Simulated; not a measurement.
# NaHg2: compression at zero temperature

How does NaHg2 compress? Cell and atoms are relaxed at 6 pressures between -3 and 60 GPa.

Method: DFT PBEsol, scalar-relativistic, plane waves, PAW.

## Step 1: The system as given

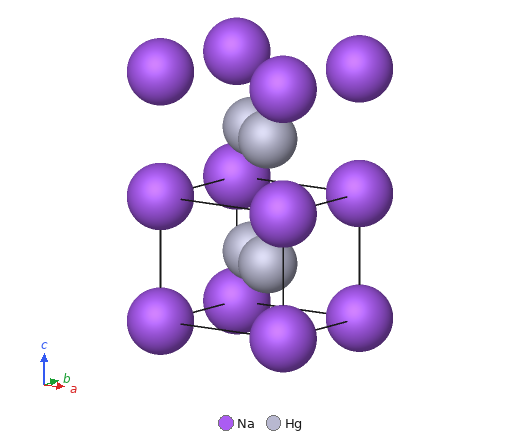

Start, viewed slightly off an axis; sodium purple, mercury light grey. 1×1×2 cells are drawn. Atoms on the faces are drawn again on the opposite ones.

Coordinates:

```
Na Hg
1.0
     5.05224    0.00000    0.00000
    -2.52612    4.37536    0.00000
     0.00000    0.00000    3.15674
Na Hg
1 2
Cartesian
  0.0000 0.0000 0.0000
  0.0000 2.9169 1.5784
  2.5261 1.4585 1.5784
```

This cell was relaxed beforehand with the same method: volume 23.26 Å³/atom, gap on the mesh none (metal).

## Step 2: Relaxing at -3 GPa

Contents of input.yaml:

```yaml
crystal:
  lattice:
    - [5.1001669375, 0.0, 0.0]
    - [-2.5500834687, 4.4168741314, 0.0]
    - [0.0, 0.0, 3.1866845248]
  atoms:
    - { symbol: Na, position: [0.0, 0.0, 0.0] }
    - { symbol: Hg, position: [0.3333333333, 0.6666666667, 0.5] }
    - { symbol: Hg, position: [0.6666666667, 0.3333333333, 0.5] }
basis:
  ecutwfc: 420
kpoints:
  mp_grid: { grid: [12, 12, 14] }
hamiltonian:
  xc: pbesol
scf:
  occupations: { method: gaussian, width: 0.1 }
output:
  forces: true
  stress: true
  eigenvalues: true
relax:
  adjacent_minimum: "off"
  f_tol: 0.008
  max_steps: 50
  cell: { stress_tol: 0.08, p_target: -3.0 }
```

On the command line:

```
$ dft run input.yaml --threads 1 --pin off --max-ram 2560MiB --backend cpu --events-out ev --progress --plain --runs-dir out
```

Further runs follow: relaxing at 3 GPa; target pressure 8 GPa; relaxing at 15 GPa; target pressure 30 GPa; target pressure 60 GPa.

**Question.** What will these runs give? Wanted: bulk modulus B0; B0'.

As calculated:

```
                                     quantity                        value
                             volume at 60 GPa  14.72 Å³/atom, V/V0 = 0.633
bulk modulus B0 (third-order Birch-Murnaghan)                       33 GPa
                                          B0'                          6.3
```

In words: Up to 60 GPa the volume falls by 36.7 %. A third-order Birch-Murnaghan curve fits the points with B0 = 33 GPa. The cell gives way unevenly: a -12.6 %, b -12.6 %, c -17.1 %. The symmetry of the start is kept, so a transition to another structure would not show. Spin-orbit coupling is left out for Hg.

Timing: 7 timed runs behind this (inputs of 3 atoms) took 38 s to 2.1 min of wall time each (median 56 s), on one thread of Arm Neoverse V1 or Arm Neoverse V2. Among them: PBEsol cell relaxation, 84 s. The hosts were shared, and the program was a development build.
